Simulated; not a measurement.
# Phonon-limited resistivity of LaPb3 (Pm-3m)

How good a conductor is LaPb3 (Pm-3m) when only phonons scatter, and how much computing does the answer need?

Program: an electronic-structure code. Level of theory: DFT PBEsol, scalar-relativistic, plane waves, PAW. Results are calculated unless marked as measured.

### 1. The starting structure

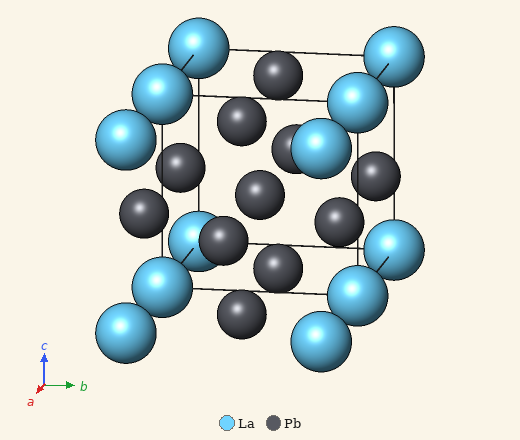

Start, viewed slightly off an axis; lanthanum blue, lead dark grey. 2×1×1 cells are drawn. Some periodic images of atoms are drawn too.

Coordinates:

```cif
data_structure
_symmetry_space_group_name_H-M 'P 1'
_symmetry_Int_Tables_number 1
_cell_length_a 4.8930
_cell_length_b 4.8930
_cell_length_c 4.8930
_cell_angle_alpha 90.000
_cell_angle_beta 90.000
_cell_angle_gamma 90.000
_cell_volume 117.15
loop_
_atom_site_label
_atom_site_type_symbol
_atom_site_fract_x
_atom_site_fract_y
_atom_site_fract_z
_atom_site_occupancy
La1 La 0.00000 0.00000 0.00000 1
Pb2 Pb 0.00000 0.50000 0.50000 1
Pb3 Pb 0.50000 0.00000 0.50000 1
Pb4 Pb 0.50000 0.50000 0.00000 1
```

### 2. Relaxation

The structure is brought to rest under this functional.

input.yaml

```yaml
crystal:
  lattice:
    - [4.893, 0.0, 0.0]
    - [0.0, 4.893, 0.0]
    - [0.0, 0.0, 4.893]
  atoms:
    - { symbol: La, position: [0.0, 0.0, 0.0] }
    - { symbol: Pb, position: [0.0, 0.5, 0.5] }
    - { symbol: Pb, position: [0.5, 0.0, 0.5] }
    - { symbol: Pb, position: [0.5, 0.5, 0.0] }
kpoints:
  mp_grid: { grid: [6, 6, 6] }
hamiltonian:
  xc: pbesol
scf:
  occupations: { method: gaussian, width: 0.1 }
output:
  forces: true
  stress: true
  eigenvalues: true
  write_density: true
  write_potential: true
  elf: true
  volumetric_format: npy
relax:
  adjacent_minimum: "off"
  f_tol: 0.005
  max_steps: 80
  cell: { stress_tol: 0.05 }
```

The run is started by

```
$ dft run input.yaml --threads 8 --pin off --max-ram 16384MiB --backend cpu --events-out ev --progress --plain --runs-dir out
```

Numbers of over 12 decimals in the logs are rounded to 6 here.

Output:

```text
Engine: dft, aarch64-unknown-linux-gnu
Pseudopotentials: kind: paw
Pseudopotential: La, paw, valence charge 11, recommended cutoff 420 eV (normal), La.paw
Pseudopotential: Pb, paw, valence charge 14, recommended cutoff 420 eV (normal), Pb.paw
Functional definition: PBEsol
  exchange = pbesol_x
  correlation = pbesol_c
Crystal: 4 atoms, lattice volume = 117.146 Å³
Basis set: ecut = 420 eV, 2301 PW (Γ), exchange–correlation on 72×72×72 points (8 copies of the dense FFT grid, shifted against one another)
Bands: 32, of which v1, the nominal top of the filled ones, is band 27 counted from 1 (26 counted from 0)
Symmetry: 48 space group operations
Space group: Pm-3m (ITA 221), of the structure as read, at distance tolerance 4.9e-5 Å
k-points: 20 of 216
Non-local potential: La, projectors of the file, l = 0: 3, l = 1: 2, l = 2: 2, l = 3: 3
Non-local potential: Pb, projectors of the file, l = 0: 2, l = 1: 2, l = 2: 2, l = 3: 2
PAW form: soft (Blöchl's): semilocal exchange-correlation on the pseudo side does not see the compensation charge
PAW frozen core: La, regenerated for the run's functional, and the local potential with it (the file was generated under x = pbe(κ = 0.804, μ = 0.219515), c = pbe(β = 0.066725))
PAW frozen core: Pb, regenerated for the run's functional, and the local potential with it (the file was generated under x = pbe(κ = 0.804, μ = 0.219515), c = pbe(β = 0.066725))
PAW one-centre angular grid: La, 590 points (default); XC on 64 Gauss nodes
PAW one-centre angular grid: Pb, 590 points (default); XC on 64 Gauss nodes
Initial density: superposition of atomic densities (neutral atoms: chi_scale 0, normalization atom), corrected by the library's trained network
Initial wavefunctions: pseudopotential atomic-orbital guess
Functional: x = pbesol(κ = 0.804, μ = 0.123457), c = pbesol(β = 0.046)
SCF iter   1: F=—  HF=-41428.055789 eV  |F-HF|=—  |Δ(HF+E_count)|=         —  Δρ=3.52e-3  dr2=3.19e-2  ethr=1.77e-3  ⟨swp⟩=6.0  Hψ=2611  notcnv=0
preconditioner: auto → Resta (q_TF=auto, 2.390 Å⁻¹)  ε∞=3.8  [insulator: Δε(μ)=0.134 eV  Ē_g=14.591 eV  σ=0.100 eV  W_gap=0.65  n_scr=26 (ndim 8)  ℏωp=24.5 eV  f_vac=0.000  D(μ)=1.86/eV (n_scr^D=6)  ε∞_Penn≈3.8]
SCF iter   2: F=—  HF=-41428.051017 eV  |F-HF|=—  |Δ(HF+E_count)|=   4.77e-3  Δρ=1.36e-3  dr2=2.32e-3  ethr=6.01e-5  ⟨swp⟩=2.5  Hψ=1105  notcnv=0  defer=11
SCF iter   3: F=—  HF=-41428.050557 eV  |F-HF|=—  |Δ(HF+E_count)|=   4.61e-4  Δρ=4.31e-4  dr2=2.56e-4  ethr=4.37e-6  ⟨swp⟩=2.6  Hψ=1161  notcnv=0  defer=11
SCF iter   4: F=—  HF=-41428.050514 eV  |F-HF|=—  |Δ(HF+E_count)|=   4.27e-5  Δρ=1.11e-4  dr2=1.54e-5  ethr=4.82e-7  ⟨swp⟩=2.2  Hψ=922  notcnv=0  defer=11
SCF iter   5: F=—  HF=-41428.050512 eV  |F-HF|=—  |Δ(HF+E_count)|=   2.14e-6  Δρ=2.01e-5  dr2=5.12e-7  ethr=2.90e-8  ⟨swp⟩=2.1  Hψ=777  notcnv=0  defer=11
SCF iter   6: F=-41428.050512 eV  HF=-41428.050512 eV  |F-HF|=9.53e-10  |Δ(HF+E_count)|=   1.89e-8  Δρ=2.72e-6  dr2=6.87e-9  ethr=1.89e-10  ⟨swp⟩=14.3  Hψ=5214  notcnv=0
SCF 1 converged in 6 iterations: F = -41428.050512 eV  dr2 = 6.87e-9
  greatest PAW one-centre occupation: 0.978 electrons in one spin orbital (limit 2), on the Pb atom at site 2 (counted from 0), in its partial waves of l = 2
relax step   1: F+E_penalty+E_count = -41428.05051207 eV  Δ(F+E_penalty+E_count) = +0.000e0 eV  max|allowed force component| = 1.071e-28 eV/Å  Δτ_max = 0.0000 Å  P = -0.403 GPa  Ω = 117.146 Å³  (6 SCF iters, dr2 threshold 1.00e-7 eV, accepted)
Crystal: 4 atoms, lattice volume = 115.907 Å³
Initial density: handed on by an earlier stage of this run
Initial wavefunctions: those handed on with the density
iter 1 solved again at ethr=2.67e-6 eV; its pass at ethr=3.10e-3 eV (dr2=1.42e-3 eV) is discarded
SCF iter   1: F=—  HF=-41428.052033 eV  |F-HF|=—  |Δ(HF+E_count)|=         —  Δρ=6.15e-4  dr2=1.92e-3  ethr=2.67e-6  ⟨swp⟩=2.7  Hψ=4082  notcnv=0
preconditioner: auto → Resta (q_TF=auto, 2.395 Å⁻¹)  ε∞=3.9  [insulator: Δε(μ)=0.139 eV  Ē_g=14.504 eV  σ=0.100 eV  W_gap=0.64  n_scr=26 (ndim 8)  ℏωp=24.6 eV  f_vac=0.000  D(μ)=1.75/eV (n_scr^D=6)  ε∞_Penn≈3.9]
SCF iter   2: F=—  HF=-41428.051554 eV  |F-HF|=—  |Δ(HF+E_count)|=   4.79e-4  Δρ=2.79e-4  dr2=1.66e-4  ethr=2.67e-6  ⟨swp⟩=2.0  Hψ=803  notcnv=0
SCF iter   3: F=—  HF=-41428.051510 eV  |F-HF|=—  |Δ(HF+E_count)|=   4.37e-5  Δρ=8.92e-5  dr2=1.68e-5  ethr=3.14e-7  ⟨swp⟩=2.0  Hψ=1104  notcnv=0
SCF iter   4: F=-41428.051505 eV  HF=-41428.051505 eV  |F-HF|=5.53e-8  |Δ(HF+E_count)|=   4.68e-6  Δρ=1.88e-5  dr2=2.74e-7  ethr=7.55e-10  ⟨swp⟩=12.2  Hψ=5921  notcnv=0
SCF 2 converged in 4 iterations: F = -41428.051505 eV  dr2 = 2.74e-7
  greatest PAW one-centre occupation: 0.978 electrons in one spin orbital (limit 2), on the Pb atom at site 1 (counted from 0), in its partial waves of l = 2
relax step   2: F+E_penalty+E_count = -41428.05150538 eV  Δ(F+E_penalty+E_count) = -9.933e-4 eV  max|allowed force component| = 1.384e-28 eV/Å  Δτ_max = 0.0000 Å  P = +0.183 GPa  Ω = 115.907 Å³  energy of the carried Pulay correction = +1.187e-4 eV  (4 SCF iters, dr2 threshold 4.00e-7 eV, accepted)
Crystal: 4 atoms, lattice volume = 116.290 Å³
iter 1 solved again at ethr=2.44e-7 eV; its pass at ethr=3.10e-3 eV (dr2=1.29e-4 eV) is discarded
SCF iter   1: F=—  HF=-41428.051740 eV  |F-HF|=—  |Δ(HF+E_count)|=         —  Δρ=1.91e-4  dr2=1.85e-4  ethr=2.44e-7  ⟨swp⟩=2.8  Hψ=3793  notcnv=0
preconditioner: auto → Resta (q_TF=auto, 2.393 Å⁻¹)  ε∞=3.9  [insulator: Δε(μ)=0.148 eV  Ē_g=14.534 eV  σ=0.100 eV  W_gap=0.67  n_scr=26 (ndim 8)  ℏωp=24.6 eV  f_vac=0.000  D(μ)=1.78/eV (n_scr^D=6)  ε∞_Penn≈3.9]
SCF iter   2: F=—  HF=-41428.051694 eV  |F-HF|=—  |Δ(HF+E_count)|=   4.53e-5  Δρ=8.41e-5  dr2=1.54e-5  ethr=2.44e-7  ⟨swp⟩=2.0  Hψ=798  notcnv=0
SCF iter   3: F=—  HF=-41428.051684 eV  |F-HF|=—  |Δ(HF+E_count)|=   1.05e-5  Δρ=2.63e-5  dr2=1.44e-6  ethr=2.90e-8  ⟨swp⟩=2.0  Hψ=1128  notcnv=0
SCF iter   4: F=-41428.051684 eV  HF=-41428.051684 eV  |F-HF|=3.11e-9  |Δ(HF+E_count)|=   4.51e-7  Δρ=4.81e-6  dr2=1.56e-8  ethr=1.57e-10  ⟨swp⟩=10.6  Hψ=5130  notcnv=0
SCF 3 converged in 4 iterations: F = -41428.051684 eV  dr2 = 1.56e-8
  greatest PAW one-centre occupation: 0.978 electrons in one spin orbital (limit 2), on the Pb atom at site 3 (counted from 0), in its partial waves of l = 2
relax step   3: F+E_penalty+E_count = -41428.05168353 eV  Δ(F+E_penalty+E_count) = -1.782e-4 eV  max|allowed force component| = 5.338e-29 eV/Å  Δτ_max = 0.0000 Å  P = -0.002 GPa  Ω = 116.290 Å³  energy of the carried Pulay correction = +8.182e-5 eV  (4 SCF iters, dr2 threshold 8.35e-8 eV, accepted)
Initial wavefunctions: pseudopotential atomic-orbital guess (no wavefunctions were taken with the density)
iter 1 solved again at ethr=1.75e-7 eV; its pass at ethr=3.10e-3 eV (dr2=9.29e-5 eV) is discarded
SCF iter   1: F=—  HF=-41428.051603 eV  |F-HF|=—  |Δ(HF+E_count)|=         —  Δρ=7.51e-6  dr2=1.67e-8  ethr=1.75e-7  ⟨swp⟩=4.2  Hψ=4694  notcnv=0
eigensolver tolerance schedule: the retry pair's looser diagonalisation over-reported the residual by 5575.79 of it (diagonalisation noise at 0.46 of the residual, at the tolerance the schedule requests for it); recorded, not acted on — ethr = c·dr2/N_el stays at c = 1.0e-1
preconditioner: auto → Resta (q_TF=auto, 2.393 Å⁻¹)  ε∞=3.9  [insulator: Δε(μ)=0.148 eV  Ē_g=14.525 eV  σ=0.100 eV  W_gap=0.67  n_scr=26 (ndim 8)  ℏωp=24.6 eV  f_vac=0.000  D(μ)=1.78/eV (n_scr^D=6)  ε∞_Penn≈3.9]
SCF iter   2: F=—  HF=-41428.051606 eV  |F-HF|=—  |Δ(HF+E_count)|=   3.22e-6  Δρ=4.07e-6  dr2=6.96e-9  ethr=3.14e-11  ⟨swp⟩=3.9  Hψ=1405  notcnv=0
SCF iter   3: F=—  HF=-41428.051606 eV  |F-HF|=—  |Δ(HF+E_count)|=   6.09e-9  Δρ=8.79e-7  dr2=1.86e-9  ethr=1.31e-11  ⟨swp⟩=2.3  Hψ=1170  notcnv=0
SCF iter   4: F=—  HF=-41428.051606 eV  |F-HF|=—  |Δ(HF+E_count)|=  4.29e-10  Δρ=2.60e-7  dr2=1.04e-10  ethr=3.51e-12  ⟨swp⟩=2.1  Hψ=886  notcnv=0
SCF iter   5: F=-41428.051606 eV  HF=-41428.051606 eV  |F-HF|=1.46e-11  |Δ(HF+E_count)|=  2.18e-11  Δρ=8.43e-8  dr2=7.73e-12  ethr=1.00e-12  ⟨swp⟩=7.7  Hψ=3413  notcnv=0
SCF 4 converged in 5 iterations: F = -41428.051606 eV  dr2 = 7.73e-12
relax step   4: F+E_penalty+E_count = -41428.05160586 eV  Δ(F+E_penalty+E_count) = +7.767e-5 eV  max|allowed force component| = 3.366e-29 eV/Å  Δτ_max = 0.0000 Å  P = -0.003 GPa  Ω = 116.290 Å³  stress off target by 2.66e-3 GPa  SCF on the basis re-selected at this cell (its energy is not comparable with the rows above)  (5 SCF iters)
basis re-selected at this cell: Δ(F+E_penalty+E_count) = +7.767e-5 eV, ΔP = -0.000 GPa vs the last step (what re-selecting the basis moved, of the pressure what is left beyond the Pulay correction that the steps carried, after the strain that the cell walked since its last selection, with what the two solves' SCF thresholds leave and, on support functions, any second-order correction that the steps lacked; it is no m [...]
SCF converged after 5 iterations
Free energy (F): -41428.051606 eV
Harris-Foulkes:  -41428.051606 eV  (|F-HF|=1.46e-11)
Internal energy: -41428.042711 eV  (E = F + TS)
E sigma→0 (E₀):  -41428.047159 eV
Entropy (-TS):   -0.008895 eV (-2.224 meV/atom)
Fermi energy:    12.273343 eV
--- Per-component energies (eV) ---
  E_band       = -89.720025
  E_kinetic    = 1065.344263
  E_local      = -3274.500578  (includes V_loc(G=0)·N_el)
  E_nonlocal   = 1152.931150
  E_hartree    = 1297.045004
  E_xc         = -795.953199
  E_vxc        = -546.737258  (∫ρ·V_xc dr)
  E_paw        = -36101.564582  (= ΣΔE_a)
  E_vpaw       = -1080.847724  (= ΣTr[D̂ρ^β])
  E_aug_tail   = 0.000135  (compensation charges beyond the density's cutoff)
  E_ewald      = -4771.700763
  E_core_change = 0.355859  (= ΣΔE_core)
  E_smearing   = -0.008895  (= −TS)
  E_closure    = -0.000000  (closes the sum)
  Σ components = -41428.051606   (vs F -41428.051606, Δ=0.00e0)
--- Forces (eV/Å), atoms counted from 1 ---
  atom   1  La     0.00000000    -0.00000000     0.00000000
  atom   2  Pb    -0.00000000    -0.00000000     0.00000000
  atom   3  Pb    -0.00000000     0.00000000    -0.00000000
  atom   4  Pb     0.00000000     0.00000000     0.00000000
  max |Σ_I F_I| component: 3.37e-29 eV/Å
--- Stress (GPa, compression-positive) ---
       -0.002662       0.000000       0.000000
        0.000000      -0.002662       0.000000
        0.000000       0.000000      -0.002662
  P = ⅓ Tr σ = -0.0027 GPa (-0.027 kbar)
--- Band table (eV; the first three rows and the last of 20) ---
  k-point 0: bands = [... 23 lower, 9.8038, 9.8038, 13.0144, 13.0144, 13.0144, 13.7967, 13.7967, 13.9505, ... 1 higher]
  k-point 1: bands = [... 23 lower, 9.8212, 10.1913, 11.9618, 12.6048, 12.6048, 13.8943, 13.9485, 13.9756, ... 1 higher]
  k-point 2: bands = [... 23 lower, 9.8091, 10.8663, 11.1245, 12.3196, 12.3196, 13.7930, 13.9470, 13.9936, ... 1 higher]
  k-point 19: bands = [... 23 lower, 9.6203, 9.6203, 9.6203, 13.8405, 13.8405, 13.8405, 13.9519, 13.9519, ... 1 higher]
--- Relaxed structure (3 steps of the walk, 3 accepted, 1 SCFs on fresh bases) ---
  F+E_penalty+E_count = -41428.05160586 eV   max|allowed force component| = 3.366e-29 eV/Å   (the final SCF, on the basis selected at the relaxed cell)
  cell:  # Å, volume = 116.2905 Å³
    - [4.881066, 0, 0]
    - [0, 4.881066, 0]
    - [0, 0, 4.881066]
  atoms:
    - { symbol: La, position: [0, 0, 0] }
    - { symbol: Pb, position: [0, 0.5, 0.5] }
    - { symbol: Pb, position: [0.5, 0, 0.5] }
    - { symbol: Pb, position: [0.5, 0.5, 0] }
```

Run time: 3.5 s. Hardware: 8 threads of Arm Neoverse V1, shared host; peak memory 0.59 GiB.

The steps of the relaxation:

```
step  energy less that of the first step (eV)  largest force component (eV/Å)  pressure (GPa)  volume (Å³)
   1                                   0.0000                          0.0000           -0.40       117.15
   2                                  -0.0010                          0.0000            0.18       115.91
   3                                  -0.0012                          0.0000            0.00       116.29
  4*                                  -0.0011                          0.0000            0.00       116.29
```

Relaxation steps marked * repeat the geometry before them on a plane-wave basis chosen anew for their cell, so energy and pressure can jump there.

Forces are held to the 48 operations that the run works with; a distortion that breaks them can't arise in this run.

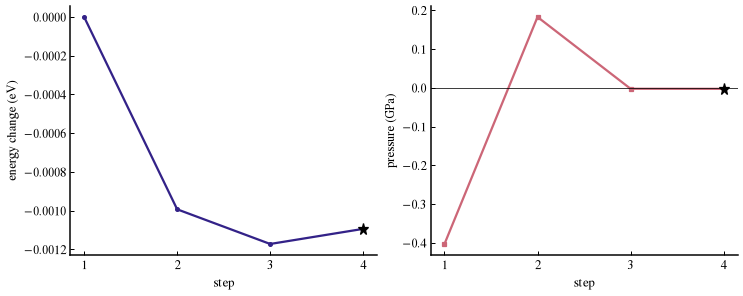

Energy and pressure along the relaxation. Stars mark steps on a basis chosen anew.

```
conventional cell, symmetrised  before  after  change
                         a (Å)   4.893  4.881  -0.2 %
                         b (Å)   4.893  4.881  -0.2 %
                         c (Å)   4.893  4.881  -0.2 %
              volume (Å³/atom)   29.29  29.07  -0.7 %
```

Final coordinates:

```xyz
4
Lattice="4.8811 0.0000 0.0000 0.0000 4.8811 0.0000 0.0000 0.0000 4.8811" Properties=species:S:1:pos:R:3 pbc="T T T"
La    0.0000    0.0000    0.0000
Pb    0.0000    2.4405    2.4405
Pb    2.4405    0.0000    2.4405
Pb    2.4405    2.4405    0.0000
```

Numbers from this step:

| Item | Value |
| --- | --- |
| pressure | -0.002662 GPa |
| volume per atom | 29.07 Å³ |
| metallic on mesh | yes |
| gap on the k-mesh | 0 eV |

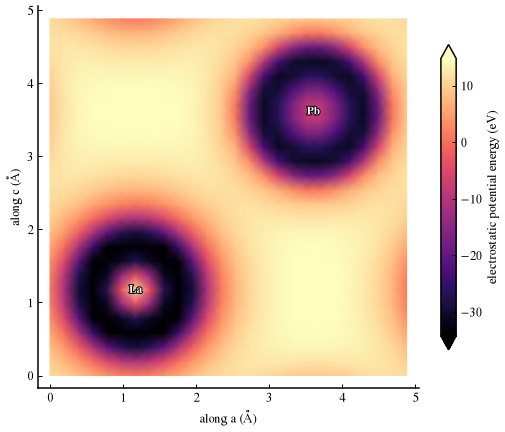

Electrostatic potential energy in the ac plane at fractional y = 0.000, with atoms of La and Pb within 0.2 Å of it. With pseudopotentials it is smooth inside the atoms' cores, unlike the true potential. The map starts off the cell's origin, so that atoms lie inside it.

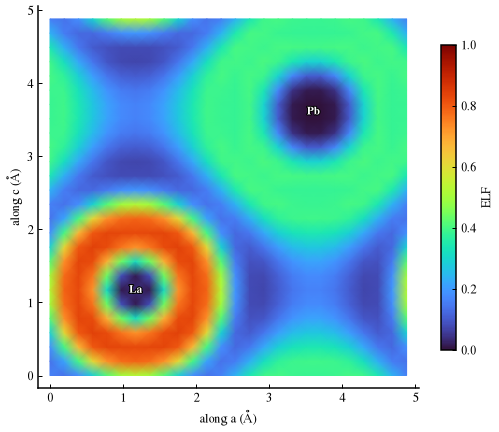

ELF in the ac plane at fractional y = 0.000, with atoms of La and Pb within 0.2 Å of it. It is the smooth field of the valence electrons, not physical close to the nuclei. The map starts off the cell's origin, so that atoms lie inside it.

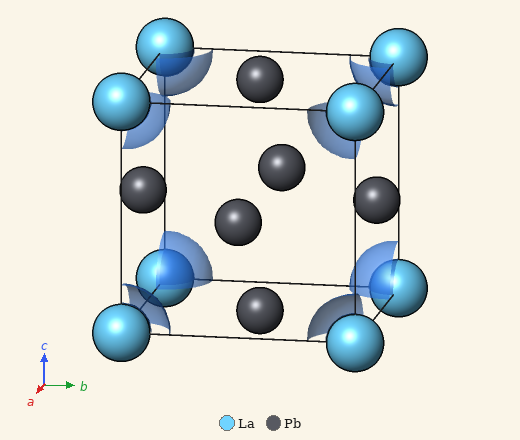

Surface of ELF = 0.76.

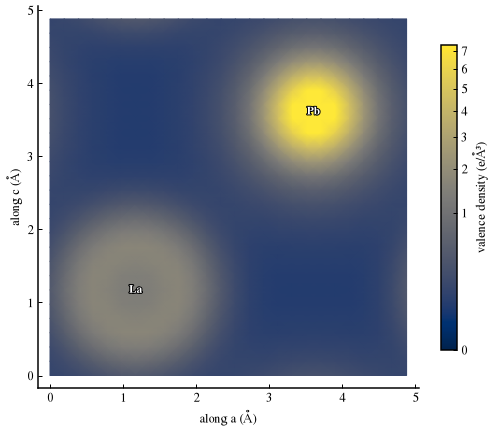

Valence density in the ac plane at fractional y = 0.000, with atoms of La and Pb within 0.2 Å of it. It is the smooth field of the valence electrons, not physical close to the nuclei. The map starts off the cell's origin, so that atoms lie inside it. The colour scale is stretched toward low values.

The largest force is now zero by symmetry and the largest stress component 0.0027 GPa, small enough for phonons.

[end of part 1 of 3]

[Logs are printed without paths, hosts, clocks, repeated set-up lines and the standing remarks that a program may print on its own settings, such as how far it seeks lower states.]

[Hosts, paths, dates, database ids (printed as entryN), source tags and the programs' standing remarks are cut or masked in the printed files.]
